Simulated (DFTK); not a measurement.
Cd

```
CELL_PARAMETERS angstrom
3.21606 0.00000 0.00000
-1.60803 2.78519 0.00000
0.00000 0.00000 7.34786
ATOMIC_POSITIONS crystal
Cd 0.00000 0.00000 0.00000
Cd 0.66667 0.33333 0.33333
Cd 0.33333 0.66667 0.66667
```

Space group R-3m; a structure from a database of computed crystals, not necessarily the ambient phase.

All numbers below come from Kohn-Sham DFT of a periodic cell, PBE, dojo.nc.sr.PBE.v0_4_1.standard.upf in DFTK 0.8.2.

Predict the valence pseudo-density between the atoms.

Cd–Cd (3.22 Å): ρ is about 0.14 e/Å³ halfway.

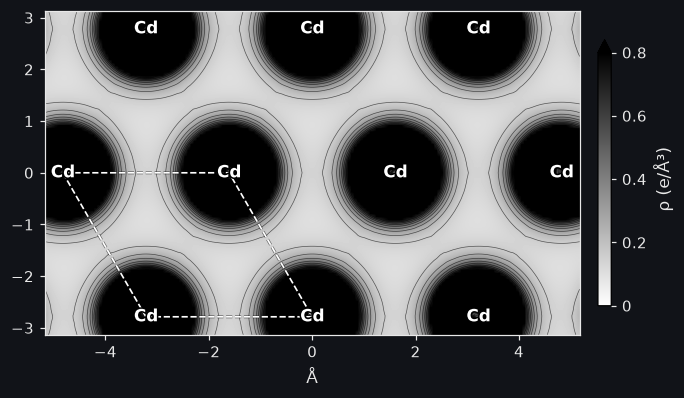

Computed valence pseudo-density on the (001) plane of the conventional cell. 

The density is the valence pseudo-density of a pseudopotential calculation; it isn't the true density close to the nuclei.

Run time: the PBE single point behind this needed 2.3 min of wall time on one thread of Intel Xeon 6975P-C (Granite Rapids). Command: `julia --threads=1 run.jl`. The host was shared, so the time is rough.
